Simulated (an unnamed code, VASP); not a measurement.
## Cross-check of SmS between VASP and the unnamed code

Aim: how closely do two programs agree when they are given the same cell, functional and k mesh?

Main program and level: unnamed code; plane waves, with VASP 6.6.1 beside it; zone-centre phonons at PBEsol with D3(BJ), DFT+U.

In doubt: a part-filled 4f shell, where there is one, can sit in one of many states, so energies may not be the lowest and differences between runs may mislead; derivatives with an open 4f shell can jump between states, which bears on forces and vibrations.

**1. Starting point**

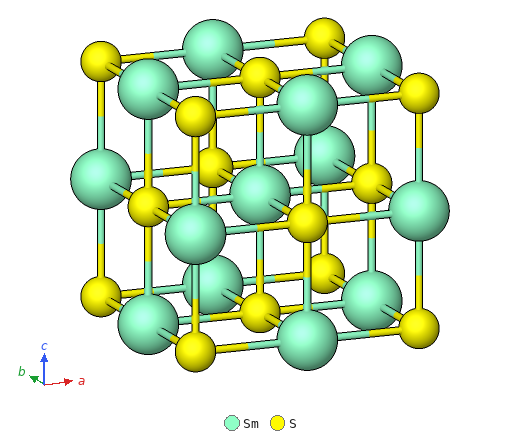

The starting structure, seen slightly off an axis (samarium green, sulfur yellow). This picture shows the conventional cell, with its axes. Some periodic images of atoms are drawn too.

**2. The unnamed code: zone-centre phonons, PBEsol with D3(BJ), DFT+U**

The unnamed code runs on its default PAW (the set named soft_2) files.

Second derivatives magnify differences that forces hide, and they need a tight electronic threshold.

The input, input.yaml:

```yaml
crystal:
  lattice:
    - [0.0, 2.8928467672, 2.8928467672]
    - [2.8928467672, 0.0, 2.8928467672]
    - [2.8928467672, 2.8928467672, 0.0]
  atoms:
    - { symbol: Sm, position: [0.5, 0.5, 0.5], spin: 5.0 }
    - { symbol: S, position: [0.0, 0.0, 0.0] }
hamiltonian:
  xc: pbesol
  pseudopotentials: { kind: paw }
  dispersion: d3bj
  hubbard: { sites: [{ species: Sm, l: f, u_eff: 6.0 }] }
magnetization:
  spin_polarized: true
kpoints:
  mp_grid: { grid: [14, 14, 14] }
scf:
  occupations: { method: methfessel_paxton, width: 0.15 }
phonons:
  method: dfpt
  qpoints: [[0, 0, 0]]
```

Started as:

```console
dft run input.yaml --threads 4 --pin off --max-ram 9216MiB --backend cpu --events-out ev --progress --plain --runs-dir out
```

Numbers of over 12 decimals in the logs are rounded to 6 here.

What it wrote:

```text
Sm: projections on atomic orbitals take those of the free atom [Kr 4d10] 4f6 5s2 5p6 5d0 6s2, of charge +0.00 (hamiltonian.pseudopotentials.projection_atoms); the dataset's partial waves leave at most 1.0e-3 of an orbital's norm unspanned inside its sphere
S: projections on atomic orbitals take those of the free atom [Ne] 3s2 3p4, of charge +0.00 (hamiltonian.pseudopotentials.projection_atoms); the dataset's partial waves leave at most 1.6e-7 of an orbital's norm unspanned inside its sphere
band count auto-derived: 19, from the close of a first SCF at 18 (N_el = 22.0; filled up to band 11; 18 by the electrons, moments and atoms)
Engine: dft, aarch64-unknown-linux-gnu
Pseudopotentials: kind: paw
Pseudopotential: Sm, paw, valence charge 16, recommended cutoff 420 eV (normal), Sm.paw
Pseudopotential: S, paw, valence charge 6, recommended cutoff 420 eV (normal), S.paw
Functional definition: PBEsol
  exchange = pbesol_x
  correlation = pbesol_c
Crystal: 2 atoms, lattice volume = 48.418 Å³
Basis set: ecut = 420 eV, 941 PW (Γ), exchange–correlation on 60×60×60 points (8 copies of the dense FFT grid, shifted against one another)
Bands: 22, of which v1, the nominal top of the filled ones, is band 11 counted from 1 (10 counted from 0)
Symmetry: 48 space group operations
Space group: Fm-3m (ITA 225), of the structure as read, at distance tolerance 3.6e-5 Å
Magnetic group: BNS 225.116 (UNI 1618), of the structure as read, at distance tolerance 3.6e-5 Å
k-points: 104 of 2744
Non-local potential: Sm, projectors of the file, l = 0: 3, l = 1: 2, l = 2: 2, l = 3: 3
Non-local potential: S, projectors of the file, l = 0: 2, l = 1: 2, l = 2: 2
PAW form: soft (Blöchl's): semilocal exchange-correlation on the pseudo side does not see the compensation charge
PAW frozen core: Sm, regenerated for the run's functional, and the local potential with it (the file was generated under x = pbe(κ = 0.804, μ = 0.219515), c = pbe(β = 0.066725))
PAW frozen core: S, regenerated for the run's functional, and the local potential with it (the file was generated under x = pbe(κ = 0.804, μ = 0.219515), c = pbe(β = 0.066725))
PAW one-centre angular grid: Sm, 590 points (default); XC on 64 Gauss nodes
PAW one-centre angular grid: S, 110 points (default); XC on 64 Gauss nodes
Initial density: superposition of atomic densities (chi_scale 0.1, normalization cell, long waves kept (reshape's long-wave potential 0.00 eV rms))
Initial wavefunctions: pseudopotential atomic-orbital guess
Functional: x = pbesol(κ = 0.804, μ = 0.123457), c = pbesol(β = 0.046)
Symmetry: 12 space group operations
k-points: 288 of 2744
Initial density: handed on by an earlier stage of this run
SCF 1 converged in 6 iterations: F = -9034.169784 eV  dr2 = 7.57e-8
  greatest PAW one-centre occupation: 0.990 electrons in one spin orbital (limit 2), on the Sm atom at site 0 (counted from 0), in its partial waves of l = 0
Bands: 19, of which v1, the nominal top of the filled ones, is band 11 counted from 1 (10 counted from 0)
k-points: 744 of 2744 (irreducible under 2 space group operations, time reversal used)
Initial density: read from a saved state, or passed on in memory by an earlier SCF of this step, an earlier step, the calling program or the single point that the run made first
Stability of the state it starts from, as read at its close in the collinear treatment: not read, because cold or Methfessel-Paxton smearing, or corrected tetrahedra, fill the levels in a way that the test cannot read (fill_not_monotonic); nothing settles its magnetic order
Starting moments: Σ|m| = 5 μB on 1 of 2 sites; this step starts from the density that it was given
iter 1 solved again at ethr=4.97e-8 eV; its pass at ethr=3.10e-3 eV (dr2=1.09e-5 eV) is discarded
SCF iter   1: F=—  HF=-9034.169784 eV  |F-HF|=—  |Δ(HF+E_count)|=         —  Δρ=5.12e-6 (↑4.96e-6 ↓5.12e-6)  dr2=7.56e-8  dr2_m=6.09e-10  M=6.000 μB ∫|m|=6.143 μB  β_m=0.30  ethr=4.97e-8  ⟨swp⟩=2.9  Hψ=219221  notcnv=0
preconditioner: auto → Kerker (q_TF=auto, 2.392 Å⁻¹)  [metal: Δε(μ)=0.021 eV  Ē_g=13.589 eV  σ=0.150 eV  W_gap=0.12  n_scr=14 (ndim 8)  ℏωp=23.9 eV  f_vac=0.000  D(μ)=0.07/eV (n_scr^D=0)]
spin=Collinear: Kerker preconditioning applied to the charge; magnetization (m = ρ↑ − ρ↓) channel mixes plain (no charge-response kernel on spin).
SCF iter   2: F=—  HF=-9034.169784 eV  |F-HF|=—  |Δ(HF+E_count)|=   4.01e-8  S|Δr|=    0.00e0  Δρ=4.25e-6 (↑3.87e-6 ↓4.25e-6)  dr2=5.34e-8  dr2_m=4.33e-10  M=6.000 μB ∫|m|=6.143 μB  β_m=0.65  ethr=3.44e-10  ⟨swp⟩=1.7  Hψ=35664  notcnv=0
SCF iter   3: F=—  HF=-9034.169784 eV  |F-HF|=—  |Δ(HF+E_count)|=   8.03e-9  S|Δr|=    0.00e0  Δρ=3.00e-6 (↑3.00e-6 ↓1.55e-6)  dr2=1.04e-8  dr2_m=8.92e-10  M=6.000 μB ∫|m|=6.143 μB  β_m=0.59  ethr=2.43e-10  ⟨swp⟩=2.1  Hψ=37847  notcnv=0
SCF iter   4: F=—  HF=-9034.169784 eV  |F-HF|=—  |Δ(HF+E_count)|=   1.03e-9  S|Δr|=    0.00e0  Δρ=7.38e-7 (↑7.03e-7 ↓7.38e-7)  dr2=3.50e-10  dr2_m=1.02e-10  M=6.000 μB ∫|m|=6.143 μB  β_m=0.76  ethr=4.74e-11  ⟨swp⟩=2.5  Hψ=41684  notcnv=0
SCF iter   5: F=—  HF=-9034.169784 eV  |F-HF|=—  |Δ(HF+E_count)|=  9.26e-10  S|Δr|=    0.00e0  Δρ=8.29e-7 (↑8.29e-7 ↓1.96e-7)  dr2=1.82e-10  dr2_m=8.62e-11  M=6.000 μB ∫|m|=6.143 μB  β_m=0.88  ethr=1.59e-12  ⟨swp⟩=2.1  Hψ=43561  notcnv=0
SCF iter   6: F=—  HF=-9034.169784 eV  |F-HF|=—  |Δ(HF+E_count)|=  6.37e-10  S|Δr|=    0.00e0  Δρ=4.30e-7 (↑4.30e-7 ↓1.91e-7)  dr2=4.03e-11  dr2_m=2.76e-11  M=6.000 μB ∫|m|=6.143 μB  β_m=0.94  ethr=1.00e-12  ⟨swp⟩=2.3  Hψ=43769  notcnv=0
SCF iter   7: F=—  HF=-9034.169784 eV  |F-HF|=—  |Δ(HF+E_count)|=  6.00e-10  S|Δr|=    0.00e0  Δρ=2.48e-7 (↑2.48e-7 ↓1.03e-7)  dr2=2.67e-11  dr2_m=8.36e-12  M=6.000 μB ∫|m|=6.143 μB  β_m=0.97  ethr=1.00e-12  ⟨swp⟩=6.0  Hψ=108511  notcnv=0
SCF iter   8: F=—  HF=-9034.169784 eV  |F-HF|=—  |Δ(HF+E_count)|=  4.17e-10  S|Δr|=    0.00e0  Δρ=8.54e-8 (↑8.54e-8 ↓5.04e-8)  dr2=3.99e-12  dr2_m=1.22e-12  M=6.000 μB ∫|m|=6.143 μB  β_m=0.99  ethr=1.00e-12  ⟨swp⟩=4.3  Hψ=124153  notcnv=0
SCF iter   9: F=-9034.169784 eV  HF=-9034.169784 eV  |F-HF|=1.82e-12  |Δ(HF+E_count)|=  2.55e-11  S|Δr|=    0.00e0  Δρ=3.17e-8 (↑3.17e-8 ↓1.69e-8)  dr2=1.26e-12  dr2_m=9.73e-14  M=6.000 μB ∫|m|=6.143 μB  ethr=1.00e-12  ⟨swp⟩=5.2  Hψ=100213  notcnv=0
SCF 2 converged in 9 iterations: F = -9034.169784 eV  dr2 = 1.26e-12
this state was not tested for a lower state beside it, because cold or Methfessel-Paxton smearing, or corrected tetrahedra, fill the levels in a way that the test cannot read (fill_not_monotonic; see scf.lower_state_search)
DFPT response loops at Γ: preconditioner auto → Kerker (q_TF=auto, 2.392 Å⁻¹) (partly filled bands, converged f_vac=0.000); β = 1.00, the filter's whole step (`scf.mixing.beta` (0.30) is not read by the response loops under this deck's `scf.mixing.preconditioner`; to damp them name `kerker` or `kerker_dos`, under which they read `scf.mixing.beta`, and type it under 1.00, their step now; both keys bind the ground state too); Broyden in place of MSR1
SCF converged after 9 iterations
Magnetization: 6.0000 μB (14.0000 up, 8.0000 down)
Absolute magnetization: 6.1426 μB (∫|ρ↑−ρ↓|, with the PAW one-centre terms)
Spin contamination: 0.0112 ħ² per cell (⟨S²⟩ above its minimum at these occupations)
Per-site moments (μB) at R_I (Å): [(5.794673, 1.19329929147), (-0.066307, 1.19329929147)]
Free energy (F): -9034.169784 eV
Harris-Foulkes:  -9034.169784 eV  (|F-HF|=1.82e-12)
Internal energy: -9034.169983 eV  (E = F + TS)
E sigma→0 (E₀):  -9034.169834 eV
Entropy (-TS):   0.000199 eV (0.100 meV/atom)
Fermi energy:    10.456187 eV
--- Per-component energies (eV) ---
  E_band       = 4.949980
  E_kinetic    = 440.952466
  E_local      = -1656.242179  (includes V_loc(G=0)·N_el)
  E_nonlocal   = 445.208553
  E_hartree    = 651.670294
  E_xc         = -270.540781
  E_vxc        = -278.832107  (∫ρ·V_xc dr)
  E_hubbard    = 0.277212  (on-site DFT+U / exact-exchange correction)
  E_vhub       = -17.314428  (the Hubbard potential's part of the band-sum identity)
  E_paw        = -6718.925351  (= ΣΔE_a)
  E_vpaw       = -232.162876  (= ΣTr[D̂ρ^β])
  E_aug_tail   = 0.000001  (compensation charges beyond the density's cutoff)
  E_ewald      = -1926.369984
  E_disp       = -0.773921  (pairwise vdW)
  E_core_change = 0.573707  (= ΣΔE_core)
  E_smearing   = 0.000199  (= −TS)
  E_closure    = 0.000000  (closes the sum)
  Σ components = -9034.169784   (vs F -9034.169784, Δ=0.00e0)
--- Band table (eV; the first three rows and the last of 1488) ---
  k-point 0 ↑: bands = [... 7 lower, 8.7443, 9.4082, 9.4124, 9.5601, 9.5601, 10.5835, 10.5835, 12.3181, ... 4 higher]
  k-point 1 ↑: bands = [... 7 lower, 8.6179, 9.3954, 9.4122, 9.5406, 9.5556, 10.4077, 10.4516, 12.3953, ... 4 higher]
  k-point 2 ↑: bands = [... 7 lower, 8.3202, 9.3609, 9.4134, 9.4922, 9.5422, 10.1125, 10.1856, 12.5315, ... 4 higher]
  k-point 743 ↓: bands = [... 7 lower, 7.3390, 14.7732, 15.5726, 16.4158, 16.4158, 17.9089, 17.9089, 18.7422, ... 4 higher]
Occupation matrices written to <dir>
--- Phonons (Γ-DFPT): 2 representative perturbations + reference, on 744 of 2744 k-points (Σ response iterations 13) ---
  k mesh reduced under 2 symmetry operations, with k and −k counted as one. Each operation leaves every solved perturbation unchanged. A smaller set is not considered because the run has a Hubbard term
  ASR residual: 5.398e-5 → 0.000e0 eV/Å²; symmetrization residual: 8.006e-6 eV/Å²
  pairwise dispersion correction: d3bj (s6 = 1.0, s8 = 2.9491, a1 = 0.4466, a2_bohr = 6.1742), with the weights of each atom's references fixed at the reference crystal's, and the forces and stress that the weights' published response gives there kept as a pressure on the atom's counted neighbours (hamiltonian.dispersion)
  ASR residual per site (eV/Å²): 9.93e-6 5.40e-5
  Γ frequencies (cm⁻¹): 0.00 0.00 0.00 198.57 198.57 205.96
  non-analytic LO–TO correction: not included (Born effective charges unavailable; polar crystals: no LO–TO splitting at Γ)
--- Phonons (arbitrary-q DFPT): 1 explicit q-point ---
  q = [0, 0, 0] (of the zone-centre solve; hermiticity 4.08e-6, symmetrization 1.60e-13): 0.00 0.00 0.00 198.57 198.57 205.96
  sum rule: each row above includes the acoustic sum rule's correction from the zone centre's row sums; it moved no ω² by more than (0.68 cm⁻¹)²
```

The job ended after 4 min (4 threads of Arm Neoverse V1, shared host; peak memory 3.3 GiB; 13 min of CPU time).

The column dr2 measures how far the density is from self-consistency, as an energy; F and HF (Harris–Foulkes) agree once it is small.

[end of part 1 of 2]

[Lines on the potential files, build, host, timing and source positions are cut from VASP's logs without a mark.]

[Logs are printed without paths, hosts, clocks, repeated set-up lines and the standing remarks that a program may print on its own settings, such as how far it seeks lower states.]

[Hosts, paths, dates, database ids (printed as entryN), source tags and the programs' standing remarks are cut or masked in the printed files.]
